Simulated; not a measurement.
**Se_O in SnO2 (P4_2/mnm): charge-transition levels and formation energies**

Aim: at which Fermi levels does Se_O in SnO2 (P4_2/mnm) change its charge? The model is a cell of 72 host atoms with 1 O taken out and 1 Se put in.

Main program and level: unnamed code; place-levels on r2SCAN runs: charge-transition levels and formation energies with image-charge correction and potential alignment at the atomic sites; PAW set soft_1.

Experimental background.

“Study on the Photocatalytic Properties of Flower-Shaped SnO2” (2022, pmc:9565917) quotes from earlier work for SnO2, rutile (bulk crystal): band gap (experimental gap quoted from earlier work) 3.6 eV [literature value quoted in passing in the paper's theory part; sample, method and …].

Report form: the programs' logs are mostly left out.

## Step 1: Starting point

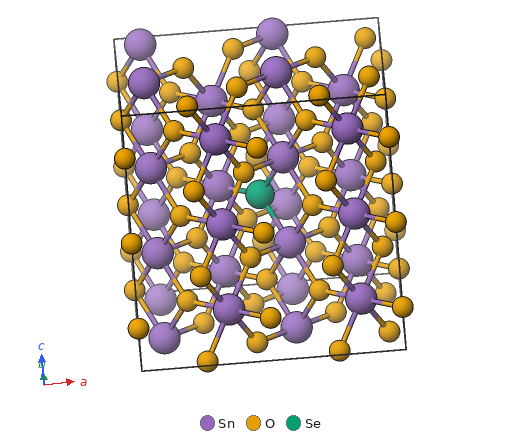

The starting structure, seen slightly off an axis (tin purple, oxygen orange, selenium teal). Bonds to atoms that aren't drawn are left out. Some periodic images of atoms are drawn too.

The cell holds 72 atoms: 24 Sn, 47 O and 1 Se. Its edges and angles: a = 9.516 Å, b = 9.516 Å, c = 9.602 Å, α = 90.0°, β = 90.0°, γ = 90.0°. It derives from SnO2 (space group P4_2/mnm). Nearest the centre at fractional (0.403, 0.597, 0.500): Se28 at 0.00 Å, Sn25 at 2.06 Å, Sn62 at 2.07 Å, Sn68 at 2.07 Å, O45 at 2.61 Å, O65 at 2.92 Å, O71 at 2.92 Å, O30 at 2.92 Å.

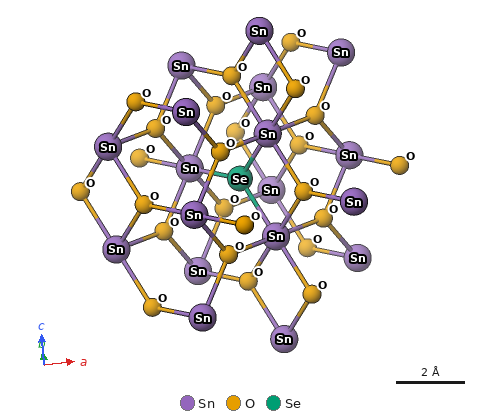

The atoms within 5 Å of the centre.

Screening for the image-charge correction: ε∞ = (4.60, 4.60, 4.91), ε0 = (13.48, 13.48, 10.42), from a response run on this crystal (DFPT, PBEsol) at that run's own cell.

The cell's shortest repeat is 9.5 Å.

## Step 2: Charge states

A transition level is the Fermi level at which two charge states cost the same, so each charge needs its own total energy, at its own relaxed structure.

Each atom starts 0.05 Å or so off its site in a random direction: a symmetric start keeps its symmetry, and would miss off-centre moves and Jahn–Teller distortions. Forces are taken at one point at (¼, ¼, ¼). The cell holds 1 electron more than the neutral one, with a uniform background that keeps it neutral on the whole. The electron count is odd, so at least one spin is unpaired; this run locks the moment at 1 μB.

The sampling was tested on the host first: at the k-points planned (1x1x1 shifted 0.25 0.25 0.25) its energy lies 0.000 eV an atom from the dense-mesh value, under the bound of 0.02 eV set for this test; that bounds the host's error, not the defect's.

One state's input; the others differ in charge, spin, start and seed, and in occupations where the table says so.

File qm1_M1.relax/input.yaml:

```yaml
crystal:
  lattice:
    - [9.51550307, 0.0, 0.0]
    - [0.0, 9.51550307, 0.0]
    - [0.0, 0.0, 9.60204439]
  atoms:
    - { symbol: Sn, position: [0.25, 0.25, 0.16666667] }
    - { symbol: Sn, position: [0.0, 0.0, 0.0] }
[... 4 atom lines left out ...]
    - { symbol: Sn, position: [0.25, 0.25, 0.5] }
[... 1 atom line left out ...]
    - { symbol: O, position: [0.09702862, 0.40297138, 0.5] }
[... 2 atom lines left out ...]
    - { symbol: O, position: [0.34702862, 0.34702862, 0.33333333] }
[... 5 atom lines left out ...]
    - { symbol: O, position: [0.34702862, 0.34702862, 0.66666667] }
    - { symbol: Sn, position: [0.25, 0.75, 0.16666667] }
[... 2 atom lines left out ...]
    - { symbol: O, position: [0.40297138, 0.59702862, 0.16666667] }
[... 2 atom lines left out ...]
    - { symbol: Sn, position: [0.25, 0.75, 0.5] }
[... 2 atom lines left out ...]
    - { symbol: Se, position: [0.40297138, 0.59702862, 0.5] }
    - { symbol: O, position: [0.15297138, 0.65297138, 0.33333333] }
    - { symbol: O, position: [0.34702862, 0.84702862, 0.33333333] }
[... 3 atom lines left out ...]
    - { symbol: O, position: [0.40297138, 0.59702862, 0.83333333] }
    - { symbol: O, position: [0.15297138, 0.65297138, 0.66666667] }
    - { symbol: O, position: [0.34702862, 0.84702862, 0.66666667] }
[... 8 atom lines left out ...]
    - { symbol: O, position: [0.59702862, 0.40297138, 0.5] }
[... 15 atom lines left out ...]
    - { symbol: Sn, position: [0.75, 0.75, 0.5] }
    - { symbol: Sn, position: [0.5, 0.5, 0.33333333] }
    - { symbol: O, position: [0.59702862, 0.90297138, 0.5] }
[... 1 atom line left out ...]
    - { symbol: O, position: [0.65297138, 0.65297138, 0.33333333] }
[... 2 atom lines left out ...]
    - { symbol: Sn, position: [0.5, 0.5, 0.66666667] }
[... 2 atom lines left out ...]
    - { symbol: O, position: [0.65297138, 0.65297138, 0.66666667] }
    - { symbol: O, position: [0.84702862, 0.84702862, 0.66666667] }
  host:
    repeats: [2, 2, 3]
    atoms:
      - { symbol: Sn, position: [0.5, 0.5, 0.5] }
      - { symbol: Sn, position: [0.0, 0.0, 0.0] }
      - { symbol: O, position: [0.19405723, 0.80594277, 0.5] }
      - { symbol: O, position: [0.80594277, 0.19405723, 0.5] }
      - { symbol: O, position: [0.30594277, 0.30594277, 0.0] }
      - { symbol: O, position: [0.69405723, 0.69405723, 0.0] }
total_charge: -1
basis:
  ecutwfc: 500
  xc_grid: 2
hamiltonian:
  xc: r2scan
  pseudopotentials: { kind: paw, paw: { folder: soft_1 } }
kpoints:
  mp_grid: { grid: [1, 1, 1], shift: [0.25, 0.25, 0.25] }
magnetization:
  spin_polarized: true
  initial_magnetization: 1
  spin_locking: { lock_magnetization: hard }
scf:
  occupations: { method: fixed }
  max_iter: 100
output:
  forces: true
  charged_corrections:
    epsilon: [4.6, 4.6, 4.91]
    static_epsilon: [13.48, 13.48, 10.42]
    defect_position: [0.402971, 0.597029, 0.5]
relax:
  f_tol: 0.02
  max_steps: 80
  random_displacement: { amplitude: 0.05, seed: 2843 }
checkpoint:
  write: "../qm1_M1.relax.run"
  compress: false
  write_wavefunctions: true
  write_every: 100000
```

Launch:

```sh
$ dft run input.yaml --threads 4 --pin off --max-ram 15073MiB --backend cpu --events-out ev --progress --plain --runs-dir out
```

The relaxed structure is kept and the sampling changed to a 2×2×2 shifted mesh.

The run of this state that the levels use, under r2SCAN:

File qm1_M1.point/input.yaml:

```yaml
crystal:
  checkpoint: "../qm1_M1.relax.run"
  host: checkpoint
total_charge: -1
basis:
  ecutwfc: 500
  xc_grid: 2
hamiltonian:
  xc: r2scan
  pseudopotentials: { kind: paw, paw: { folder: soft_1 } }
kpoints:
  mp_grid: { grid: [2, 2, 2], shift: [0.5, 0.5, 0.5] }
magnetization:
  spin_polarized: true
  initial_magnetization: 1
  spin_locking: { lock_magnetization: hard }
scf:
  occupations: { method: fermi_dirac, width: 0.01 }
  max_iter: 100
output:
  forces: true
  eigenvalues: true
  charged_corrections:
    epsilon: [4.6, 4.6, 4.91]
    static_epsilon: [13.48, 13.48, 10.42]
    defect_position: [0.402971, 0.597029, 0.5]
  eigenstates: { localisation: true }
  populations: true
  efg: {}
  band_densities: [{ bands: [v1, v1] }, { bands: [c1, c1] }]
  write_density: true
  write_potential: true
  volumetric_format: npy
  elf: true
checkpoint:
  read: "../qm1_M1.relax.run"
  write: "../qm1_M1.point.run"
  compress: false
  write_wavefunctions: false
  write_every: 100000
```

Relaxations under r2SCAN at one point at (¼, ¼, ¼); times on 4 threads of Intel Xeon 6975P-C (Granite Rapids), shared host:

```csv
charge,moment (μB),occupations,outcome,steps,largest displacement against the far atoms (Å),time
−1,1,fixed,converged,8,0.59,6.8 min
0,0,fixed,converged,9,0.60,3.3 min
+1,1,fixed,converged,11,0.47,8.8 min
```

Single points under r2SCAN at a 2×2×2 shifted mesh; times on 4 threads of Intel Xeon 6975P-C (Granite Rapids), shared host:

```csv
charge,moment (μB),occupations,outcome,time
−1,1,fermi-dirac,converged,5.2 min
0,0,fermi-dirac,converged,2 min
+1,1,fermi-dirac,converged,5.4 min
```

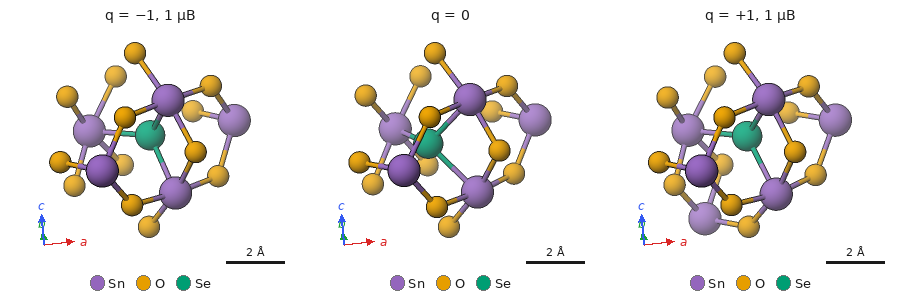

The structures near the centre after relaxation with r2SCAN, by charge.

Distances (Å) from Se28 to the nearest atoms after relaxation with r2SCAN:

```csv
charge,moment (μB),1.,2.,3.,4.,5.,6.
−1,1,Sn 2.38,Sn 2.43,Sn 2.43,O 2.80,O 2.81,O 2.81
0,0,Sn 2.38,Sn 2.42,Sn 2.42,O 2.79,O 2.80,O 2.81
+1,1,Sn 2.40,Sn 2.46,Sn 2.46,O 2.79,O 2.80,O 2.82
```

## Step 3: Levels against the band edges, r2SCAN

A charged cell interacts with its images and the background, and its potential has another zero than the host's. place-levels removes the first by a point-charge model, screened by the static dielectric constant since the ions have relaxed around the charge, and the second by comparing potentials at atoms far from the defect.

The host is a run of the defect-free crystal in the same cutoffs, grids and k-points, so that basis and sampling errors cancel in part in the differences. The host is run in a cell of 6 atoms on a matching mesh. Its band edges are searched through the zone by a band path, so the gap is smaller than, or equal to, that on the mesh. Chemical potentials are energies per atom of O (O2 molecule) and Se (trigonal (grey) selenium), run with the same functional and cutoff.

File levels.point.yaml:

```yaml
host:
  run: host.point.run
states: [qm1_M1.point.run, q0.point.run, qp1_M1.point.run]
geometry_from:
  qm1_M1.point.run: qm1_M1.relax.run
  q0.point.run: q0.relax.run
  qp1_M1.point.run: qp1_M1.relax.run
  host.point.run: host.relax.run
chemical_potentials:
  O:
    energy: -565.989614
    dataset: <sha256 of the dataset>
  Se:
    energy: -5478.140172
    dataset: "<sha256 of the dataset>"
epsilon: [4.6, 4.6, 4.91]
static_epsilon: [13.48, 13.48, 10.42]
vertical:
  - { from: qm1_M1.point.run, to: qm1_M1.point_neutral.run }
  - { from: qp1_M1.point.run, to: qp1_M1.point_neutral.run }
```

Launch:

```sh
$ dft place-levels levels.point.yaml -- --threads 4 --pin off --max-ram 15073MiB
```

Elapsed: 0.34 s, on 4 threads of Intel Xeon 6975P-C (Granite Rapids), shared host.

Levels between the charges placed, in eV above the valence top:

```csv
,gap (eV),(+1/0),(0/−1)
r2SCAN,1.80,0.58,1.81
```

Corrections by state:

```csv
charge,moment (μB),image terms and alignment (eV),band filling (eV),ε used,"over the lowest of its charge, as the program ranks them, band filling apart (eV)"
+1,1.0,0.436,-,"principal values (10.42, 13.48, 13.48)",0.000
0,0.0,0.000,-,-,0.000
−1,1.0,-0.203,-1.200,"principal values (10.42, 13.48, 13.48)",0.000
```

The charged structures listed were also run neutral, and place-levels reads from each pair, by the potential or the spins, how wide the charge is by which they differ; that can be the carrier of either run.

```csv
charge,rms radius (Å),spread where it is widest against the cell (Å),wide from (Å),reading
+1,1.5,1.10,1.65,narrow
−1,7.1,4.52,1.65,wide
```

The neutral runs of these pairs need not share the spin of the lowest neutral state, and very wide values only mean spread over the cell.

From the program's caveats on the states, each cut to its opening words:

- charge +1 (1 μB): its displacements don't fall off away from the defect: farther atoms stand 0.065 Å off the host's places
- charge +1 (1 μB), −1 (1 μB): flagged: stability check not made
- charge 0: its displacements don't fall off away from the defect: farther atoms stand 0.051 Å off the host's places
- charge −1 (1 μB): it parts from the run at its places by a charge that spreads by about 4.5 Å along one vector (1.6 Å or more is wide), by its potential at epsilon [4.6, 4.6, [...]
- charge −1 (1 μB): a band-filling correction moves a carrier to the host's band edge, which changes its energy by -1.200 eV
- charge −1 (1 μB): its displacements don't fall off away from the defect: farther atoms stand 0.053 Å off the host's places

The host's formation energy from the elements is -1.867 eV per atom; it sets how far the chemical potentials can move.

Limit set by the element alone; other compounds of these elements are not counted. Chemical potentials from the elements' reference states: O 0.00 eV, Sn -5.60 eV, Se 0.00 eV. Formation energies (O-rich), with the Fermi level at the valence top and at the conduction bottom (gap 1.80 eV):

```csv
charge,at valence top (eV),at conduction bottom (eV),correction included (eV)
+1,5.21,7.01,0.44
0,5.79,5.79,0.00
−1,7.61,5.81,-1.40
```

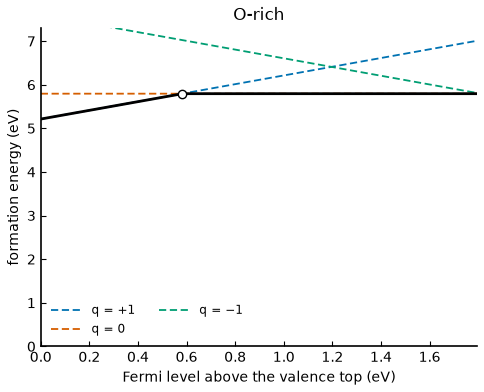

Formation energy against Fermi level; the thick line follows the lowest charge state and circles mark the transition levels.

Limit set by the element alone; other compounds of these elements are not counted. Chemical potentials from the elements' reference states: Sn 0.00 eV, O -2.80 eV, Se 0.00 eV. Formation energies (Sn-rich), with the Fermi level at the valence top and at the conduction bottom (gap 1.80 eV):

```csv
charge,at valence top (eV),at conduction bottom (eV),correction included (eV)
+1,2.41,4.21,0.44
0,2.99,2.99,0.00
−1,4.81,3.01,-1.40
```

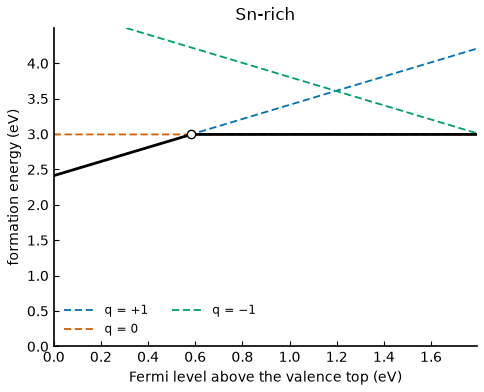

Formation energy against Fermi level; the thick line follows the lowest charge state and circles mark the transition levels.

## Step 4: Effect of the sampling

The relaxations' own energies give the levels at their sampling, for comparison.

File levels.relax_mesh.yaml:

```yaml
host:
  run: host.relax.run
states: [qm1_M1.relax.run, q0.relax.run, qp1_M1.relax.run]
chemical_potentials:
  O:
    energy: -565.989614
    dataset: <sha256 of the dataset>
  Se:
    energy: -5478.140172
    dataset: "<sha256 of the dataset>"
```

Launch:

```sh
$ dft place-levels levels.relax_mesh.yaml -- --threads 4 --pin off --max-ram 15073MiB
```

It took 0.14 s on 4 threads.

Levels between neighbouring charges, in eV above the valence top:

```csv
,gap (eV),(+1/0),(0/−1)
"one point at (¼, ¼, ¼)",1.80,0.58,1.81
a 2×2×2 shifted mesh,1.80,0.58,1.81
```

Going from one point at (¼, ¼, ¼) to a 2×2×2 shifted mesh moves the levels that carry no band-filling term by up to 0.01 eV and formation energies against the elements by up to 0.01 eV; band-filling terms, which differ between samplings, are in these energies.

## Step 5: Outcome

```yaml
gap_of_the_host: 1.80 eV (r2SCAN)
level_plus_1_over_0: 0.58 eV above the valence top
level_0_minus_1: 1.81 eV above the valence top, past the conduction bottom (3.01 eV above the valence top without the band-filling term)
lowest_of_the_charges_placed_just_above_the_valence_top_0p02_ev: +1
lowest_of_the_charges_placed_just_below_the_conduction_bottom_0p02_ev: 0
lowest_formation_energy_at_mid_gap_of_the_charges_run_o_rich: 5.79 eV
lowest_formation_energy_at_mid_gap_of_the_charges_run_sn_rich: 2.99 eV
```

In words: Of the charges placed (−1, 0 and +1), the lowest changes at 0.58 eV (+1/0) above the valence top, in a gap of 1.80 eV. Charges above +1 were not placed, so these runs say nothing of levels that involve them. States placed: +1 at 1 μB; 0 at 0 μB; −1 at 1 μB. Other spin states or structures, where not listed, weren't placed. The program finds carriers beyond a band edge of the host and adds a band-filling term at charge −1 (-1.20 eV); steps to such a charge show no bound level, and a defect level inside a band would be read the same way. Se is taken at its element; compounds, which aren't counted here, bound the chemical potentials and would shift these formation energies. Going from one point at (¼, ¼, ¼) to a 2×2×2 shifted mesh moves the levels that carry no band-filling term by up to 0.01 eV and formation energies against the elements by up to 0.01 eV; band-filling terms, which differ between samplings, are in these energies. Keep in mind: r2SCAN makes the gap too small and tends to spread out bound carriers; where a gas molecule sets a chemical potential or the host's formation energy, its binding is uncorrected; spin–orbit coupling, which can matter with heavy atoms, is left out.

Comparison with the measured values:

```
                             quantity  measured           r2SCAN
band gap (least gap of the host) (eV)       3.6  1.80 (-1.80 eV)
```

Measured values from pmc:9565917 (2022).

How well it matches: The band gap is off by -1.80 eV. Local and semilocal functionals usually give gaps below the measured ones. Spin-orbit coupling, left out here, can change the gap with such heavy elements. Zero-point and thermal motion shift the measured gap.

[Logs are printed without paths, hosts, clocks, repeated set-up lines and the standing remarks that a program may print on its own settings, such as how far it seeks lower states.]

[Hosts, paths, dates, database ids (printed as entryN), source tags and the programs' standing remarks are cut or masked in the printed files.]

[Where a table of states has a column of steps, it counts the stored structures, which are thinned; the runs took as many ionic steps or more.]

[A defect's name tells the site on which it was built; relaxed atoms can leave that site.]

[For some hosts the program warned that the k-mesh of the response run may be too coarse for force constants and the static dielectric constant; such warnings are not shown here.]
